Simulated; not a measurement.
# ScNb: energy and stress against strain, part 2 of 2

The task, for ScNb: see how energy and stress answer to the strain pattern (1, -1, 0, 0, 0, 0).

DFT PBEsol, scalar-relativistic, plane waves, PAW.

## 7. Point ε = -0.0100

The input, input.yaml:

```yaml
crystal:
  lattice:
    - [3.0349879175, 0.0, 0.0]
    - [-1.5174939588, 2.6814751547, 0.0]
    - [0.0, 0.0, 5.072194]
  atoms:
    - { symbol: Sc, position: [0.0, 0.0, 0.0] }
    - { symbol: Nb, position: [0.3333333333, 0.6666666667, 0.5] }
basis:
  ecutwfc: 420
kpoints:
  mp_grid: { grid: [18, 18, 10] }
hamiltonian:
  xc: pbesol
scf:
  occupations: { method: gaussian, width: 0.15 }
output:
  forces: true
  stress: true
  eigenvalues: true
```

On the command line:

```bash
$ dft run input.yaml --threads 1 --pin off --max-ram 1228MiB --backend cpu --events-out ev --progress --plain --runs-dir out
```

What it wrote:

```text
Warning: RAYON_NUM_THREADS=1 ignored (pool sized by the plan → 1); use --threads N
Engine: dft, aarch64-unknown-linux-gnu
Pseudopotentials: kind: paw
Pseudopotential: Sc, paw, valence charge 11, recommended cutoff 420 eV (normal), Sc.paw
Pseudopotential: Nb, paw, valence charge 13, recommended cutoff 420 eV (normal), Nb.paw
Functional definition: PBEsol
  exchange = pbesol_x
  correlation = pbesol_c
Crystal: 2 atoms, lattice volume = 41.279 Å³
Basis set: ecut = 420 eV, 793 PW (Γ), exchange–correlation on 48×48×72 points (8 copies of the dense FFT grid, shifted against one another)
Bands: 16, of which v1, the nominal top of the filled ones, is band 12 counted from 1 (11 counted from 0)
Symmetry: 4 space group operations
Space group: Amm2 (ITA 38), of the structure as read, at distance tolerance 3.5e-5 Å
k-points: 546 of 3240 (time reversal used)
Non-local potential: Sc, projectors of the file, l = 0: 3, l = 1: 2, l = 2: 3, l = 3: 1
Non-local potential: Nb, projectors of the file, l = 0: 3, l = 1: 2, l = 2: 2, l = 3: 1
PAW form: soft (Blöchl's): semilocal exchange-correlation on the pseudo side does not see the compensation charge
PAW frozen core: Sc, regenerated for the run's functional, and the local potential with it (the file was generated under x = pbe(κ = 0.804, μ = 0.2195149727645171), c = pbe(β = 0.06672455060314922))
PAW frozen core: Nb, regenerated for the run's functional, and the local potential with it (the file was generated under x = pbe(κ = 0.804, μ = 0.2195149727645171), c = pbe(β = 0.06672455060314922))
PAW one-centre angular grid: Sc, 590 points (default); XC on 64 Gauss nodes
PAW one-centre angular grid: Nb, 590 points (default); XC on 64 Gauss nodes
Initial density: superposition of atomic densities (neutral atoms: chi_scale 0, normalization atom), corrected by the library's trained network
Initial wavefunctions: pseudopotential atomic-orbital guess
Functional: x = pbesol(κ = 0.804, μ = 0.12345679012345678), c = pbesol(β = 0.046)
SCF iter   1: F=—  HF=-6606.393523 eV  |F-HF|=—  |Δ(HF+E_count)|=         —  Δρ=8.65e-3  dr2=6.93e-2  ethr=1.77e-3  ⟨swp⟩=4.6  Hψ=36026  notcnv=0
preconditioner: auto → Kerker (q_TF=auto, 2.493 Å⁻¹)  [metal: Δε(μ)=0.002 eV  Ē_g=3.166 eV  σ=0.150 eV  W_gap=0.01  n_scr=10 (ndim 8)  ℏωp=16.3 eV  f_vac=0.000  D(μ)=2.30/eV (n_scr^D=22)]
SCF iter   2: F=—  HF=-6606.386629 eV  |F-HF|=—  |Δ(HF+E_count)|=   6.89e-3  Δρ=4.04e-3  dr2=1.32e-2  ethr=2.89e-4  ⟨swp⟩=1.0  Hψ=13104  notcnv=0
SCF iter   3: F=—  HF=-6606.384627 eV  |F-HF|=—  |Δ(HF+E_count)|=   2.00e-3  Δρ=6.94e-4  dr2=2.11e-4  ethr=5.51e-5  ⟨swp⟩=2.0  Hψ=9831  notcnv=0
SCF iter   4: F=—  HF=-6606.384594 eV  |F-HF|=—  |Δ(HF+E_count)|=   3.33e-5  Δρ=1.16e-4  dr2=6.24e-6  ethr=8.77e-7  ⟨swp⟩=2.0  Hψ=10901  notcnv=0
SCF iter   5: F=—  HF=-6606.384576 eV  |F-HF|=—  |Δ(HF+E_count)|=   1.82e-5  Δρ=2.88e-5  dr2=4.94e-7  ethr=2.60e-8  ⟨swp⟩=2.2  Hψ=15354  notcnv=0
SCF iter   6: F=-6606.384576 eV  HF=-6606.384576 eV  |F-HF|=7.51e-9  |Δ(HF+E_count)|=   4.79e-8  Δρ=6.70e-6  dr2=1.89e-8  ethr=4.17e-10  ⟨swp⟩=5.0  Hψ=33304  notcnv=0
SCF 1 converged in 6 iterations: F = -6606.384576 eV  dr2 = 1.89e-8
SCF converged after 6 iterations
Free energy (F): -6606.384576 eV
Harris-Foulkes:  -6606.384576 eV  (|F-HF|=7.51e-9)
Internal energy: -6606.359007 eV  (E = F + TS)
E sigma→0 (E₀):  -6606.371792 eV
Entropy (-TS):   -0.025569 eV (-12.784 meV/atom)
Fermi energy:    13.268964 eV
--- Per-component energies (eV) ---
  E_band       = -249.416481
  E_kinetic    = 653.470144
  E_local      = -1557.283667  (includes V_loc(G=0)·N_el)
  E_nonlocal   = 206.087560
  E_hartree    = 506.344724
  E_xc         = -276.729612
  E_vxc        = -339.612209  (∫ρ·V_xc dr)
  E_paw        = -3949.792872  (= ΣΔE_a)
  E_vpaw       = -224.769263  (= ΣTr[D̂ρ^β])
  E_aug_tail   = 0.000016  (compensation charges beyond the density's cutoff)
  E_ewald      = -2188.773034
  E_core_change = 0.317734  (= ΣΔE_core)
  E_smearing   = -0.025569  (= −TS)
  E_closure    = 0.000000  (closes the sum)
  Σ components = -6606.384576   (vs F -6606.384576, Δ=0.00e0)
--- Forces (eV/Å), atoms counted from 1 ---
  atom   1  Sc    -0.00000000     0.03288979     0.00000000
  atom   2  Nb     0.00000000    -0.03289100     0.00000000
  max |Σ_I F_I| component: 1.20e-6 eV/Å
--- Stress (GPa, compression-positive) ---
       -3.220794       0.000000      -0.000000
        0.000000      -4.720665      -0.000000
       -0.000000      -0.000000      -4.337062
  P = ⅓ Tr σ = -4.0928 GPa (-40.928 kbar)
--- Band table (eV; the first three rows and the last of 546) ---
  k-point 0: bands = ["-41.3018", "-35.5219", "-17.4859", "-16.9860", "-16.9510", "-14.2179", "-13.9789", "-13.9668", "7.6234", "10.4448", "13.7148", "14.0425", "14.1036", "14.3221", "15.2436", "15.4638"]
  k-point 1: bands = ["-41.3018", "-35.5220", "-17.4823", "-16.9860", "-16.9510", "-14.2234", "-13.9790", "-13.9669", "7.7002", "10.4254", "13.7001", "13.8667", "14.0259", "14.3742", "15.1163", "15.3265"]
  k-point 2: bands = ["-41.3017", "-35.5223", "-17.4728", "-16.9858", "-16.9508", "-14.2378", "-13.9792", "-13.9672", "7.9244", "10.3474", "13.4331", "13.6664", "13.9875", "14.3522", "14.9405", "15.1534"]
  k-point 545: bands = ["-41.2060", "-35.4317", "-17.5718", "-17.3495", "-17.2680", "-14.4465", "-14.1999", "-14.1637", "11.1031", "11.5542", "12.3744", "13.1139", "13.2963", "13.5912", "15.1947", "15.4739"]
```

It took 35 s on 1 thread of an Arm CPU, shared host; peak memory 0.65 GiB.

## 8. At ε = 0.0050

Edit input.yaml of step 7 so:

```diff
@@ -2,4 +2,4 @@
   lattice:
-    - [3.0349879175, 0.0, 0.0]
-    - [-1.5174939588, 2.6814751547, 0.0]
+    - [3.080972583, 0.0, 0.0]
+    - [-1.5404862915, 2.6416512663, 0.0]
     - [0.0, 0.0, 5.072194]
```

On the command line:

```bash
$ dft run input.yaml --threads 1 --pin off --max-ram 1228MiB --backend cpu --events-out ev --progress --plain --runs-dir out
```

What it wrote:

```text
Warning: RAYON_NUM_THREADS=1 ignored (pool sized by the plan → 1); use --threads N
Engine: dft, aarch64-unknown-linux-gnu
Pseudopotentials: kind: paw
Pseudopotential: Sc, paw, valence charge 11, recommended cutoff 420 eV (normal), Sc.paw
Pseudopotential: Nb, paw, valence charge 13, recommended cutoff 420 eV (normal), Nb.paw
Functional definition: PBEsol
  exchange = pbesol_x
  correlation = pbesol_c
Crystal: 2 atoms, lattice volume = 41.282 Å³
Basis set: ecut = 420 eV, 785 PW (Γ), exchange–correlation on 48×48×72 points (8 copies of the dense FFT grid, shifted against one another)
Bands: 16, of which v1, the nominal top of the filled ones, is band 12 counted from 1 (11 counted from 0)
Symmetry: 4 space group operations
Space group: Amm2 (ITA 38), of the structure as read, at distance tolerance 3.5e-5 Å
k-points: 546 of 3240 (time reversal used)
Non-local potential: Sc, projectors of the file, l = 0: 3, l = 1: 2, l = 2: 3, l = 3: 1
Non-local potential: Nb, projectors of the file, l = 0: 3, l = 1: 2, l = 2: 2, l = 3: 1
PAW form: soft (Blöchl's): semilocal exchange-correlation on the pseudo side does not see the compensation charge
PAW frozen core: Sc, regenerated for the run's functional, and the local potential with it (the file was generated under x = pbe(κ = 0.804, μ = 0.2195149727645171), c = pbe(β = 0.06672455060314922))
PAW frozen core: Nb, regenerated for the run's functional, and the local potential with it (the file was generated under x = pbe(κ = 0.804, μ = 0.2195149727645171), c = pbe(β = 0.06672455060314922))
PAW one-centre angular grid: Sc, 590 points (default); XC on 64 Gauss nodes
PAW one-centre angular grid: Nb, 590 points (default); XC on 64 Gauss nodes
Initial density: superposition of atomic densities (neutral atoms: chi_scale 0, normalization atom), corrected by the library's trained network
Initial wavefunctions: pseudopotential atomic-orbital guess
Functional: x = pbesol(κ = 0.804, μ = 0.12345679012345678), c = pbesol(β = 0.046)
SCF iter   1: F=—  HF=-6606.394971 eV  |F-HF|=—  |Δ(HF+E_count)|=         —  Δρ=8.68e-3  dr2=7.01e-2  ethr=1.77e-3  ⟨swp⟩=4.6  Hψ=35989  notcnv=0
preconditioner: auto → Kerker (q_TF=auto, 2.492 Å⁻¹)  [metal: Δε(μ)=0.005 eV  Ē_g=3.166 eV  σ=0.150 eV  W_gap=0.02  n_scr=10 (ndim 8)  ℏωp=16.3 eV  f_vac=0.000  D(μ)=2.28/eV (n_scr^D=22)]
SCF iter   2: F=—  HF=-6606.388025 eV  |F-HF|=—  |Δ(HF+E_count)|=   6.95e-3  Δρ=4.05e-3  dr2=1.34e-2  ethr=2.92e-4  ⟨swp⟩=1.0  Hψ=13104  notcnv=0
SCF iter   3: F=—  HF=-6606.386008 eV  |F-HF|=—  |Δ(HF+E_count)|=   2.02e-3  Δρ=6.96e-4  dr2=2.12e-4  ethr=5.58e-5  ⟨swp⟩=2.0  Hψ=9830  notcnv=0
SCF iter   4: F=—  HF=-6606.385975 eV  |F-HF|=—  |Δ(HF+E_count)|=   3.28e-5  Δρ=1.17e-4  dr2=6.34e-6  ethr=8.82e-7  ⟨swp⟩=2.0  Hψ=10886  notcnv=0
SCF iter   5: F=—  HF=-6606.385957 eV  |F-HF|=—  |Δ(HF+E_count)|=   1.90e-5  Δρ=2.89e-5  dr2=5.00e-7  ethr=2.64e-8  ⟨swp⟩=2.2  Hψ=15355  notcnv=0
SCF iter   6: F=-6606.385956 eV  HF=-6606.385956 eV  |F-HF|=7.90e-9  |Δ(HF+E_count)|=   4.84e-8  Δρ=6.79e-6  dr2=1.96e-8  ethr=4.17e-10  ⟨swp⟩=5.0  Hψ=33451  notcnv=0
SCF 1 converged in 6 iterations: F = -6606.385956 eV  dr2 = 1.96e-8
SCF converged after 6 iterations
Free energy (F): -6606.385956 eV
Harris-Foulkes:  -6606.385956 eV  (|F-HF|=7.90e-9)
Internal energy: -6606.360587 eV  (E = F + TS)
E sigma→0 (E₀):  -6606.373272 eV
Entropy (-TS):   -0.025369 eV (-12.685 meV/atom)
Fermi energy:    13.268297 eV
--- Per-component energies (eV) ---
  E_band       = -249.453186
  E_kinetic    = 653.457965
  E_local      = -1557.238318  (includes V_loc(G=0)·N_el)
  E_nonlocal   = 206.078246
  E_hartree    = 506.310078
  E_xc         = -276.727170
  E_vxc        = -339.608793  (∫ρ·V_xc dr)
  E_paw        = -3949.789329  (= ΣΔE_a)
  E_vpaw       = -224.764020  (= ΣTr[D̂ρ^β])
  E_aug_tail   = 0.000017  (compensation charges beyond the density's cutoff)
  E_ewald      = -2188.769808
  E_core_change = 0.317734  (= ΣΔE_core)
  E_smearing   = -0.025369  (= −TS)
  E_closure    = -0.000000  (closes the sum)
  Σ components = -6606.385956   (vs F -6606.385956, Δ=0.00e0)
--- Forces (eV/Å), atoms counted from 1 ---
  atom   1  Sc    -0.00000000    -0.01708557     0.00000000
  atom   2  Nb     0.00000000     0.01708677     0.00000000
  max |Σ_I F_I| component: 1.20e-6 eV/Å
--- Stress (GPa, compression-positive) ---
       -4.352170      -0.000000      -0.000000
       -0.000000      -3.609086      -0.000000
       -0.000000      -0.000000      -4.341257
  P = ⅓ Tr σ = -4.1008 GPa (-41.008 kbar)
--- Band table (eV; the first three rows and the last of 546) ---
  k-point 0: bands = ["-41.3042", "-35.5228", "-17.4876", "-16.9798", "-16.9635", "-14.2190", "-13.9767", "-13.9713", "7.6221", "10.4435", "13.7935", "13.9575", "14.1025", "14.3217", "15.3037", "15.4274"]
  k-point 1: bands = ["-41.3042", "-35.5229", "-17.4840", "-16.9797", "-16.9634", "-14.2245", "-13.9768", "-13.9714", "7.6989", "10.4241", "13.7785", "13.8654", "13.9416", "14.3738", "15.1692", "15.2736"]
  k-point 2: bands = ["-41.3041", "-35.5232", "-17.4745", "-16.9795", "-16.9633", "-14.2389", "-13.9771", "-13.9716", "7.9230", "10.3461", "13.4324", "13.7434", "13.9042", "14.3519", "14.9932", "15.0988"]
  k-point 545: bands = ["-41.2128", "-35.4366", "-17.5452", "-17.3555", "-17.2713", "-14.4150", "-14.2112", "-14.1681", "11.1184", "11.5628", "12.4077", "13.1002", "13.2303", "13.5566", "15.2225", "15.4921"]
```

Run time: 34 s. Hardware: 1 thread of an Arm CPU, shared host; peak memory 0.65 GiB.

## 9. Results of the scan

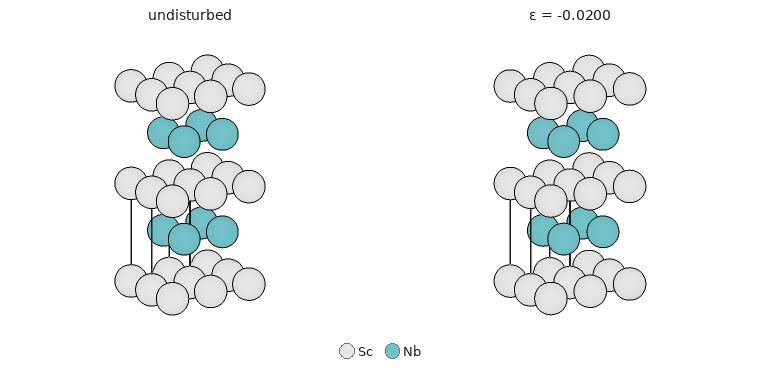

The undisturbed cell and the costliest point of the scan, at one scale, with neighbouring cells.

Collected from the runs (energy zero: the undisturbed cell):

```tsv
ε	ΔE (meV/atom)	stress on the pattern (GPa)	pressure (GPa)
-0.0200	3.6	-2.87	-4.1
-0.0100	0.9	-1.50	-4.1
0.0000	0.0	0.00	-4.1
0.0050	0.2	0.74	-4.1
0.0150	2.0	2.09	-4.1
```

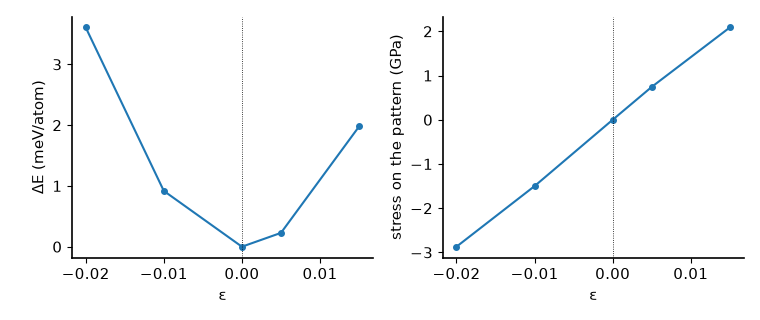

ΔE and stress on the pattern along the scan.

## 10. Outcome

This closing draws on all 2 parts.

| quantity | value |
| --- | --- |
| slope of the stress at ε = 0, from the points at -0.0100, 0 and 0.0050 | 149 GPa |

In words: From the stress slope, C11 + C22 − 2 C12 is about 149 GPa with the ions clamped; letting the atoms relax could not make it stiffer. The reference stands under -4.1 GPa, so this is no zero-stress constant. The undisturbed cell stays the lowest of the sampled points.
